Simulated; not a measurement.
# LuH2 (Fm-3m): phonons up a ladder of methods

Aim: how much do the phonons of LuH2 (Fm-3m) hang on the functional and the potentials, and what does each cost?

Calculated with an electronic-structure code; DFT PBEsol, scalar-relativistic, plane waves, PAW, in the first sound run; inputs show where later runs differ.

## Step 1: Set-up

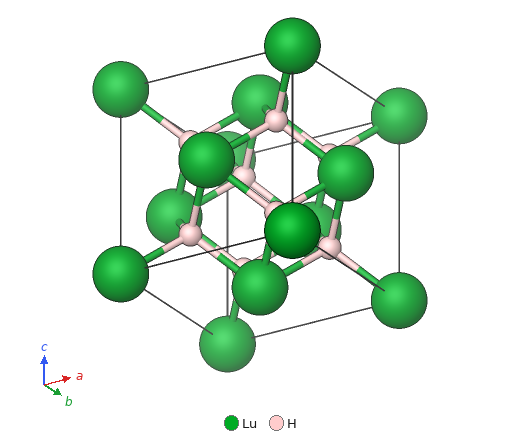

The starting structure, seen from a free direction (lutetium green, hydrogen pink). This picture shows the conventional cell, with its axes. Some periodic images of atoms are drawn too.

## Step 2: Bringing the structure to rest

Harmonic phonons are second derivatives at a point where the forces vanish, and they are wanted at zero stress, so atoms and cell are relaxed first.

The input, input.yaml:

```yaml
crystal:
  lattice:
    - [0.0, 2.5165, 2.5165]
    - [2.5165, 0.0, 2.5165]
    - [2.5165, 2.5165, 0.0]
  atoms:
    - { symbol: Lu, position: [0.0, 0.0, 0.0] }
    - { symbol: H, position: [0.25, 0.25, 0.25] }
    - { symbol: H, position: [0.75, 0.75, 0.75] }
kpoints:
  mp_grid: { grid: [12, 12, 12] }
hamiltonian:
  xc: pbesol
scf:
  occupations: { method: gaussian, width: 0.1 }
output:
  forces: true
  stress: true
  eigenvalues: true
  write_density: true
  write_potential: true
  elf: true
  volumetric_format: npy
relax:
  adjacent_minimum: "off"
  f_tol: 0.005
  max_steps: 80
  cell: { stress_tol: 0.05 }
```

Command:

```
dft run input.yaml --threads 4 --pin off --max-ram 7168MiB --backend cpu --events-out ev --progress --plain --runs-dir out
```

Numbers of over 12 decimals in the logs are rounded to 6 here.

What it wrote:

```text
Engine: dft, aarch64-unknown-linux-gnu
Pseudopotentials: kind: paw
Pseudopotential: Lu, paw, valence charge 25, recommended cutoff 420 eV (normal), Lu.paw
Pseudopotential: H, paw, valence charge 1, recommended cutoff 420 eV (normal), H.paw
Functional definition: PBEsol
  exchange = pbesol_x
  correlation = pbesol_c
Crystal: 3 atoms, lattice volume = 31.873 Å³
Basis set: ecut = 420 eV, 609 PW (Γ), exchange–correlation on 48×48×48 points (8 copies of the dense FFT grid, shifted against one another)
Bands: 18, of which v1, the nominal top of the filled ones, is band 14 counted from 1 (13 counted from 0)
Symmetry: 48 space group operations
Space group: Fm-3m (ITA 225), of the structure as read, at distance tolerance 3.2e-5 Å
k-points: 72 of 1728
Non-local potential: Lu, projectors of the file, l = 0: 3, l = 1: 2, l = 2: 2, l = 3: 3
Non-local potential: H, projectors of the file, l = 0: 2, l = 1: 1
PAW form: soft (Blöchl's): semilocal exchange-correlation on the pseudo side does not see the compensation charge
PAW frozen core: Lu, regenerated for the run's functional, and the local potential with it (the file was generated under x = pbe(κ = 0.804, μ = 0.219515), c = pbe(β = 0.066725))
PAW one-centre angular grid: Lu, 590 points (default); XC on 64 Gauss nodes
PAW one-centre angular grid: H, 110 points (default); XC on 64 Gauss nodes
Initial density: superposition of atomic densities (neutral atoms: chi_scale 0, normalization atom), corrected by the library's trained network
Initial wavefunctions: pseudopotential atomic-orbital guess
Functional: x = pbesol(κ = 0.804, μ = 0.123457), c = pbesol(β = 0.046)
SCF iter   1: F=—  HF=-14644.940444 eV  |F-HF|=—  |Δ(HF+E_count)|=         —  Δρ=7.23e-3  dr2=1.10e-2  ethr=1.77e-3  ⟨swp⟩=5.2  Hψ=7425  notcnv=0
preconditioner: auto → none  [insulator: Δε(μ)=0.263 eV  Ē_g=14.285 eV  σ=0.100 eV  W_gap=0.67  n_scr=14 (ndim 8)  ℏωp=32.9 eV  f_vac=0.000  D(μ)=0.45/eV (n_scr^D=0)  ε∞_Penn≈6.3]
SCF iter   2: F=—  HF=-14644.934789 eV  |F-HF|=—  |Δ(HF+E_count)|=   5.66e-3  Δρ=2.43e-3  dr2=1.05e-3  ethr=4.06e-5  ⟨swp⟩=2.2  Hψ=2966  notcnv=0  defer=11
SCF iter   3: F=—  HF=-14644.934621 eV  |F-HF|=—  |Δ(HF+E_count)|=   1.68e-4  Δρ=4.20e-4  dr2=5.09e-5  ethr=3.89e-6  ⟨swp⟩=2.0  Hψ=1982  notcnv=0  defer=11
SCF iter   4: F=—  HF=-14644.934583 eV  |F-HF|=—  |Δ(HF+E_count)|=   3.72e-5  Δρ=2.52e-4  dr2=8.05e-6  ethr=1.89e-7  ⟨swp⟩=3.0  Hψ=3003  notcnv=0  defer=13
SCF iter   5: F=—  HF=-14644.934581 eV  |F-HF|=—  |Δ(HF+E_count)|=   2.27e-6  Δρ=7.81e-5  dr2=8.60e-7  ethr=2.98e-8  ⟨swp⟩=3.2  Hψ=2988  notcnv=0  defer=11
SCF iter   6: F=-14644.934581 eV  HF=-14644.934581 eV  |F-HF|=1.10e-9  |Δ(HF+E_count)|=   3.35e-7  Δρ=1.71e-5  dr2=3.89e-8  ethr=3.70e-10  ⟨swp⟩=15.4  Hψ=13221  notcnv=0
SCF 1 converged in 6 iterations: F = -14644.934581 eV  dr2 = 3.89e-8
  Residual-converged pass: ⟨swp⟩=1.0  Hψ=1587  notcnv=0  max |occ|·‖R‖ = 7.0e-9 eV (tolerance 1.0e-8 eV)  dr2=3.89e-8  dr2_onsite=1.43e-8  max |Δocc| = 4.0e-12
  greatest PAW one-centre occupation: 0.998 electrons in one spin orbital (limit 2), on the Lu atom at site 0 (counted from 0), in its partial waves of l = 0
relax step   1: F+E_penalty+E_count = -14644.93458143 eV  Δ(F+E_penalty+E_count) = +0.000e0 eV  max|allowed force component| = 1.084e-19 eV/Å  Δτ_max = 0.0000 Å  P = -4.075 GPa  Ω = 31.873 Å³  (6 SCF iters, dr2 threshold 1.00e-7 eV, accepted)
Crystal: 3 atoms, lattice volume = 27.864 Å³
Basis set: ecut = 420 eV, 537 PW (Γ), exchange–correlation on 48×48×48 points (8 copies of the dense FFT grid, shifted against one another)
Initial density: handed on by an earlier stage of this run
Initial wavefunctions: those handed on with the density
iter 1 solved again at ethr=2.28e-4 eV; its pass at ethr=3.10e-3 eV (dr2=6.17e-2 eV) is discarded
SCF iter   1: F=—  HF=-14644.902458 eV  |F-HF|=—  |Δ(HF+E_count)|=         —  Δρ=1.66e-2  dr2=5.99e-2  ethr=2.28e-4  ⟨swp⟩=1.9  Hψ=10722  notcnv=0
preconditioner: auto → none  [insulator: Δε(μ)=0.307 eV  Ē_g=14.422 eV  σ=0.100 eV  W_gap=0.69  n_scr=14 (ndim 8)  ℏωp=35.2 eV  f_vac=0.000  D(μ)=0.46/eV (n_scr^D=0)  ε∞_Penn≈6.9]
SCF iter   2: F=—  HF=-14644.885134 eV  |F-HF|=—  |Δ(HF+E_count)|=   1.73e-2  Δρ=5.26e-3  dr2=6.71e-3  ethr=2.22e-4  ⟨swp⟩=3.2  Hψ=3033  notcnv=0
SCF iter   3: F=—  HF=-14644.878985 eV  |F-HF|=—  |Δ(HF+E_count)|=   6.15e-3  Δρ=3.20e-3  dr2=1.85e-3  ethr=2.49e-5  ⟨swp⟩=3.4  Hψ=3797  notcnv=0  defer=21
SCF iter   4: F=—  HF=-14644.878169 eV  |F-HF|=—  |Δ(HF+E_count)|=   8.16e-4  Δρ=1.06e-3  dr2=2.07e-4  ethr=6.84e-6  ⟨swp⟩=2.1  Hψ=2207  notcnv=0  defer=26
SCF iter   5: F=—  HF=-14644.878099 eV  |F-HF|=—  |Δ(HF+E_count)|=   7.01e-5  Δρ=1.73e-4  dr2=4.08e-6  ethr=7.68e-7  ⟨swp⟩=2.6  Hψ=2345  notcnv=0  defer=26
SCF iter   6: F=-14644.878099 eV  HF=-14644.878099 eV  |F-HF|=1.25e-7  |Δ(HF+E_count)|=   6.59e-9  Δρ=3.07e-5  dr2=1.15e-7  ethr=1.11e-9  ⟨swp⟩=14.0  Hψ=15269  notcnv=0
SCF 2 converged in 6 iterations: F = -14644.878099 eV  dr2 = 1.15e-7
relax step   2: F+E_penalty+E_count = -14644.87809875 eV  Δ(F+E_penalty+E_count) = +5.648e-2 eV  max|allowed force component| = 2.229e-19 eV/Å  Δτ_max = 0.0000 Å  P = +10.430 GPa  Ω = 27.864 Å³  energy of the carried Pulay correction = +4.032e-3 eV  (6 SCF iters, dr2 threshold 3.00e-7 eV, rejected (line search))
Crystal: 3 atoms, lattice volume = 30.635 Å³
iter 1 solved again at ethr=1.36e-4 eV; its pass at ethr=3.10e-3 eV (dr2=3.67e-2 eV) is discarded
SCF iter   1: F=—  HF=-14644.968981 eV  |F-HF|=—  |Δ(HF+E_count)|=         —  Δρ=1.20e-2  dr2=3.66e-2  ethr=1.36e-4  ⟨swp⟩=2.0  Hψ=10412  notcnv=0
preconditioner: auto → none  [insulator: Δε(μ)=0.273 eV  Ē_g=14.569 eV  σ=0.100 eV  W_gap=0.67  n_scr=14 (ndim 8)  ℏωp=33.5 eV  f_vac=0.000  D(μ)=0.45/eV (n_scr^D=0)  ε∞_Penn≈6.3]
SCF iter   2: F=—  HF=-14644.957531 eV  |F-HF|=—  |Δ(HF+E_count)|=   1.14e-2  Δρ=3.42e-3  dr2=3.28e-3  ethr=1.36e-4  ⟨swp⟩=3.1  Hψ=2917  notcnv=0
SCF iter   3: F=—  HF=-14644.954554 eV  |F-HF|=—  |Δ(HF+E_count)|=   2.98e-3  Δρ=2.24e-3  dr2=1.03e-3  ethr=1.21e-5  ⟨swp⟩=3.2  Hψ=3530  notcnv=0  defer=21
SCF iter   4: F=—  HF=-14644.954085 eV  |F-HF|=—  |Δ(HF+E_count)|=   4.69e-4  Δρ=9.11e-4  dr2=1.80e-4  ethr=3.83e-6  ⟨swp⟩=2.1  Hψ=2212  notcnv=0  defer=21
SCF iter   5: F=—  HF=-14644.954003 eV  |F-HF|=—  |Δ(HF+E_count)|=   8.16e-5  Δρ=1.80e-4  dr2=5.48e-6  ethr=6.66e-7  ⟨swp⟩=2.7  Hψ=2481  notcnv=0  defer=21
SCF iter   6: F=—  HF=-14644.954001 eV  |F-HF|=—  |Δ(HF+E_count)|=   2.28e-6  Δρ=4.73e-5  dr2=3.91e-7  ethr=2.03e-8  ⟨swp⟩=3.3  Hψ=2976  notcnv=0  defer=21
SCF iter   7: F=—  HF=-14644.954001 eV  |F-HF|=—  |Δ(HF+E_count)|=   1.63e-7  Δρ=9.77e-6  dr2=1.25e-8  ethr=1.45e-9  ⟨swp⟩=2.3  Hψ=2274  notcnv=0  defer=21
SCF iter   8: F=—  HF=-14644.954001 eV  |F-HF|=—  |Δ(HF+E_count)|=   3.43e-9  Δρ=5.58e-7  dr2=3.74e-11  ethr=4.63e-11  ⟨swp⟩=2.3  Hψ=2311  notcnv=0  defer=21
SCF iter   9: F=-14644.954001 eV  HF=-14644.954001 eV  |F-HF|=0.00e0  |Δ(HF+E_count)|=  3.82e-11  Δρ=1.99e-7  dr2=1.08e-11  ethr=1.00e-12  ⟨swp⟩=11.4  Hψ=9957  notcnv=0
SCF 3 converged in 9 iterations: F = -14644.954001 eV  dr2 = 1.08e-11
relax step   3: F+E_penalty+E_count = -14644.95400077 eV  Δ(F+E_penalty+E_count) = -1.942e-2 eV  max|allowed force component| = 2.530e-19 eV/Å  Δτ_max = 0.0000 Å  P = -0.528 GPa  Ω = 30.635 Å³  energy of the carried Pulay correction = +1.190e-3 eV  (9 SCF iters, accepted)
[...]
relax step   4: F+E_penalty+E_count = -14644.95443304 eV  Δ(F+E_penalty+E_count) = -4.323e-4 eV  max|allowed force component| = 3.975e-19 eV/Å  Δτ_max = 0.0000 Å  P = -0.014 GPa  Ω = 30.473 Å³  energy of the carried Pulay correction = +1.348e-3 eV  (5 SCF iters, dr2 threshold 3.00e-7 eV, accepted)
Initial wavefunctions: pseudopotential atomic-orbital guess (no wavefunctions were taken with the density)
iter 1 solved again at ethr=1.28e-8 eV; its pass at ethr=3.10e-3 eV (dr2=3.46e-6 eV) is discarded
SCF iter   1: F=—  HF=-14644.953145 eV  |F-HF|=—  |Δ(HF+E_count)|=         —  Δρ=1.18e-4  dr2=4.66e-7  ethr=1.28e-8  ⟨swp⟩=5.6  Hψ=13659  notcnv=0
preconditioner: auto → none  [insulator: Δε(μ)=0.277 eV  Ē_g=14.400 eV  σ=0.100 eV  W_gap=0.68  n_scr=14 (ndim 8)  ℏωp=33.6 eV  f_vac=0.000  D(μ)=0.45/eV (n_scr^D=0)  ε∞_Penn≈6.5]
SCF iter   2: F=—  HF=-14644.953150 eV  |F-HF|=—  |Δ(HF+E_count)|=   5.19e-6  Δρ=6.29e-5  dr2=2.03e-7  ethr=1.72e-9  ⟨swp⟩=2.6  Hψ=2579  notcnv=0
SCF iter   3: F=—  HF=-14644.953151 eV  |F-HF|=—  |Δ(HF+E_count)|=   2.66e-7  Δρ=3.18e-5  dr2=4.55e-8  ethr=7.51e-10  ⟨swp⟩=2.3  Hψ=2461  notcnv=0
SCF iter   4: F=—  HF=-14644.953151 eV  |F-HF|=—  |Δ(HF+E_count)|=   7.80e-8  Δρ=7.74e-6  dr2=2.05e-9  ethr=1.69e-10  ⟨swp⟩=2.6  Hψ=2742  notcnv=0
SCF iter   5: F=—  HF=-14644.953151 eV  |F-HF|=—  |Δ(HF+E_count)|=   7.73e-9  Δρ=8.24e-7  dr2=3.10e-11  ethr=7.58e-12  ⟨swp⟩=2.1  Hψ=2270  notcnv=0
SCF iter   6: F=-14644.953151 eV  HF=-14644.953151 eV  |F-HF|=1.82e-12  |Δ(HF+E_count)|=  7.46e-11  Δρ=4.72e-8  dr2=1.38e-13  ethr=1.00e-12  ⟨swp⟩=8.5  Hψ=8277  notcnv=0
SCF 5 converged in 6 iterations: F = -14644.953151 eV  dr2 = 1.38e-13
relax step   5: F+E_penalty+E_count = -14644.95315074 eV  Δ(F+E_penalty+E_count) = +1.282e-3 eV  max|allowed force component| = 3.012e-19 eV/Å  Δτ_max = 0.0000 Å  P = -0.029 GPa  Ω = 30.473 Å³  stress off target by 2.90e-2 GPa  SCF on the basis re-selected at this cell (its energy is not comparable with the rows above)  (6 SCF iters)
basis re-selected at this cell: Δ(F+E_penalty+E_count) = +1.282e-3 eV, ΔP = -0.015 GPa vs the last step (what re-selecting the basis moved, of the pressure what is left beyond the Pulay correction that the steps carried, after the strain that the cell walked since its last selection, with what the two solves' SCF thresholds leave and, on support functions, any second-order correction that the steps lacked; it is no m [...]
SCF converged after 6 iterations
Free energy (F): -14644.953151 eV
Harris-Foulkes:  -14644.953151 eV  (|F-HF|=1.82e-12)
Internal energy: -14644.950898 eV  (E = F + TS)
E sigma→0 (E₀):  -14644.952024 eV
Entropy (-TS):   -0.002253 eV (-0.751 meV/atom)
Fermi energy:    13.721816 eV
--- Per-component energies (eV) ---
  E_band       = 11.984945
  E_kinetic    = 450.335982
  E_local      = -6700.078253  (includes V_loc(G=0)·N_el)
  E_nonlocal   = 583.041431
  E_hartree    = 2806.927135
  E_xc         = -236.514979
  E_vxc        = -283.679850  (∫ρ·V_xc dr)
  E_paw        = -7255.893976  (= ΣΔE_a)
  E_vpaw       = 348.513820  (= ΣTr[D̂ρ^β])
  E_aug_tail   = -0.002455  (compensation charges beyond the density's cutoff)
  E_ewald      = -4293.957951
  E_core_change = 1.192168  (= ΣΔE_core)
  E_smearing   = -0.002253  (= −TS)
  E_closure    = -0.000000  (closes the sum)
  Σ components = -14644.953151   (vs F -14644.953151, Δ=0.00e0)
--- Forces (eV/Å), atoms counted from 1 ---
  atom   1  Lu    -0.00000000     0.00000000     0.00000000
  atom   2  H     -0.00000000    -0.00000000    -0.00000000
  atom   3  H      0.00000000     0.00000000     0.00000000
  max |Σ_I F_I| component: 7.23e-20 eV/Å
--- Stress (GPa, compression-positive) ---
       -0.028988       0.000000       0.000000
       -0.000000      -0.028988       0.000000
        0.000000       0.000000      -0.028988
  P = ⅓ Tr σ = -0.0290 GPa (-0.290 kbar)
--- Band table (eV; the first three rows and the last of 72) ---
  k-point 0: bands = [... 10 lower, 9.1091, 9.1091, 13.4871, 15.2137, 15.2137, 15.2137, 18.1877, 18.1877]
  k-point 1: bands = [... 10 lower, 9.1029, 9.1093, 12.6861, 15.3096, 15.3096, 16.2145, 18.0687, 18.0687]
  k-point 2: bands = [... 10 lower, 9.0875, 9.1098, 11.6107, 15.5226, 15.5226, 17.7997, 17.8798, 17.8798]
  k-point 71: bands = [... 10 lower, 9.0719, 9.4093, 9.4093, 12.6631, 15.6255, 20.1305, 20.5847, 20.5847]
--- Relaxed structure (4 steps of the walk, 3 accepted, 1 SCFs on fresh bases) ---
  F+E_penalty+E_count = -14644.95315074 eV   max|allowed force component| = 3.012e-19 eV/Å   (the final SCF, on the basis selected at the relaxed cell)
  cell:  # Å, volume = 30.4735 Å³
    - [0, 2.479119, 2.479119]
    - [2.479119, 0, 2.479119]
    - [2.479119, 2.479119, 0]
  atoms:
    - { symbol: Lu, position: [0, 0, 0] }
    - { symbol: H, position: [0.25, 0.25, 0.25] }
    - { symbol: H, position: [0.750000, 0.750000, 0.750000] }
```

It took 4.9 s on 4 threads of Arm Neoverse V1, shared host; peak memory 0.35 GiB.

Step by step:

| step | energy less that of the first step (eV) | largest force component (eV/Å) | pressure (GPa) | volume (Å³) |
| --- | --- | --- | --- | --- |
| 1 | 0.0000 | 0.0000 | -4.07 | 31.87 |
| 2 | 0.0565 | 0.0000 | 10.43 | 27.86 |
| 3 | -0.0194 | 0.0000 | -0.53 | 30.63 |
| 4 | -0.0199 | 0.0000 | -0.01 | 30.47 |
| 5* | -0.0186 | 0.0000 | -0.03 | 30.47 |

Relaxation steps marked * repeat the geometry before them on a plane-wave basis chosen anew for their cell, so energy and pressure can jump there. Relaxation step 2 was tried and not accepted.

Forces are held to the 48 operations that the run works with; a distortion that breaks them can't arise in this run.

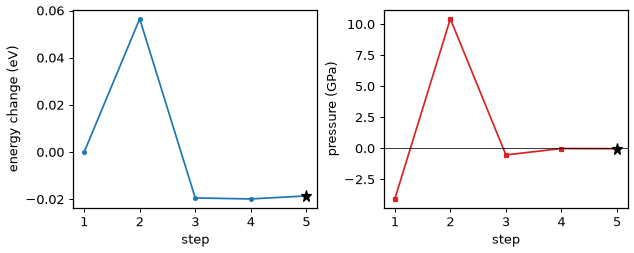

Energy and pressure along the relaxation. Stars mark steps on a basis chosen anew.

| conventional cell, symmetrised | before | after | change |
| --- | --- | --- | --- |
| a (Å) | 5.033 | 4.958 | -1.5 % |
| b (Å) | 5.033 | 4.958 | -1.5 % |
| c (Å) | 5.033 | 4.958 | -1.5 % |
| volume (Å³/atom) | 10.62 | 10.16 | -4.4 % |

Final coordinates:

```xyz
3
Lattice="0.0000 2.4791 2.4791 2.4791 0.0000 2.4791 2.4791 2.4791 0.0000" Properties=species:S:1:pos:R:3 pbc="T T T"
Lu    0.0000    0.0000    0.0000
H     1.2396    1.2396    1.2396
H     3.7187    3.7187    3.7187
```

Numbers from this step:

```yaml
pressure: -0.02899 GPa
volume_per_atom: 10.16 Å³
gap_on_the_k_mesh: 0 eV
```

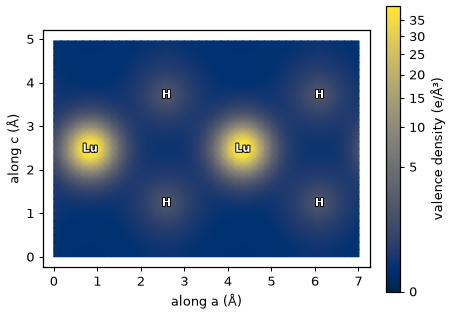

Valence density in the ac plane of a cell with a along [110], b along [-110] and c along [001] of the cube at fractional y = 0.000, with atoms of Lu and H within 0.2 Å of it. It is the smooth field of the valence electrons, not physical close to the nuclei. The map starts off the cell's origin, so that atoms lie inside it. The colour scale is stretched toward low values.

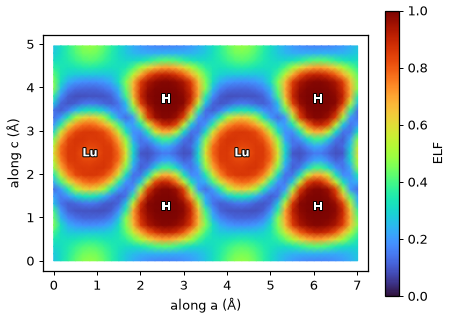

ELF in the ac plane of a cell with a along [110], b along [-110] and c along [001] of the cube at fractional y = 0.000, with atoms of Lu and H within 0.2 Å of it. It is the smooth field of the valence electrons, not physical close to the nuclei. The map starts off the cell's origin, so that atoms lie inside it.

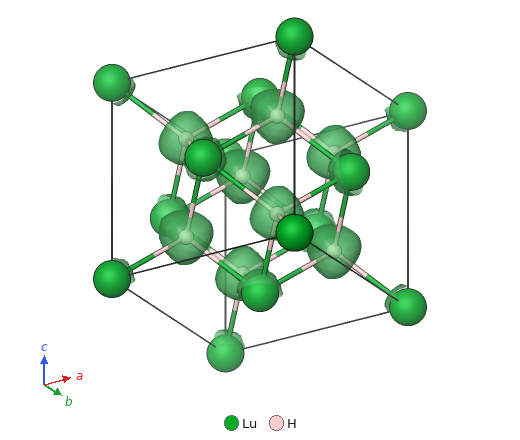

Surface of ELF = 0.85.

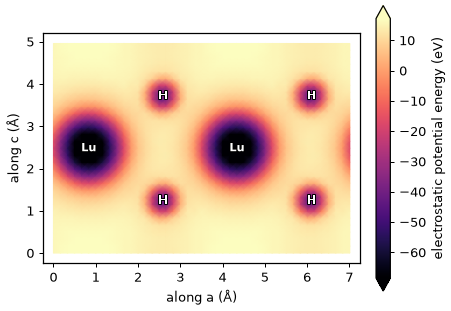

Electrostatic potential energy in the ac plane of a cell with a along [110], b along [-110] and c along [001] of the cube at fractional y = 0.000, with atoms of Lu and H within 0.2 Å of it. With pseudopotentials it is smooth inside the atoms' cores, unlike the true potential. The map starts off the cell's origin, so that atoms lie inside it.

In this step the volume went from 10.62 to 10.16 Å³/atom.

## Step 3: Relaxing to small forces for the phonons

Phonons need a cell at rest on their own settings, so the relaxation is repeated with tight tolerances on forces and stress, using the mesh and the filling of the phonon run that follows.

The input, input.yaml:

```yaml
crystal:
  lattice:
    - [0.0, 2.4791187371, 2.4791187371]
    - [2.4791187371, 0.0, 2.4791187371]
    - [2.4791187371, 2.4791187371, 0.0]
  atoms:
    - { symbol: Lu, position: [0.0, 0.0, 0.0] }
    - { symbol: H, position: [0.25, 0.25, 0.25] }
    - { symbol: H, position: [0.75, 0.75, 0.75] }
kpoints:
  mp_grid: { grid: [12, 12, 12] }
hamiltonian:
  xc: pbesol
scf:
  occupations: { method: methfessel_paxton, width: 0.15 }
output:
  forces: true
  stress: true
  eigenvalues: true
relax:
  adjacent_minimum: "off"
  f_tol: 0.001
  max_steps: 60
  cell: { stress_tol: 0.01 }
```

What it wrote:

```text
[...]
Crystal: 3 atoms, lattice volume = 30.473 Å³
Basis set: ecut = 420 eV, 609 PW (Γ), exchange–correlation on 48×48×48 points (8 copies of the dense FFT grid, shifted against one another)
Bands: 18, of which v1, the nominal top of the filled ones, is band 14 counted from 1 (13 counted from 0)
Symmetry: 48 space group operations
[...]
k-points: 72 of 1728
[...]
k-point 71: bands = [... 10 lower, 9.0774, 9.4146, 9.4146, 12.6674, 15.6313, 20.1373, 20.5918, 20.5918]
--- Relaxed structure (3 steps of the walk, 2 accepted, 1 SCFs on fresh bases) ---
[...]
cell:  # Å, volume = 30.4638 Å³
    - [0, 2.478855, 2.478855]
    - [2.478855, 0, 2.478855]
    - [2.478855, 2.478855, 0]
  atoms:
    - { symbol: Lu, position: [0, 0, 0] }
    - { symbol: H, position: [0.25, 0.25, 0.25] }
    - { symbol: H, position: [0.75, 0.75, 0.75] }
[key lines of the parts left out:]
SCF converged after 6 iterations
Free energy (F): -14644.951825 eV
Fermi energy:    13.712992 eV
P = ⅓ Tr σ = -0.0007 GPa (-0.007 kbar)
```

It took 3.4 s on 4 threads; peak memory 0.35 GiB.

Little changed from the start: no atom moved by 0.005 Å and no cell edge by 0.1 %.

Numbers from this step:

```yaml
pressure: -6.51e-4 GPa
volume_per_atom: 10.15 Å³
```

The forces vanish by symmetry and the pressure is -0.001 GPa, within the tolerances set. The cell now holds 10.15 Å³/atom.

[end of part 1 of 3]

[Logs are printed without paths, hosts, clocks, repeated set-up lines and the standing remarks that a program may print on its own settings, such as how far it seeks lower states.]

[Hosts, paths, dates, database ids (printed as entryN), source tags and the programs' standing remarks are cut or masked in the printed files.]
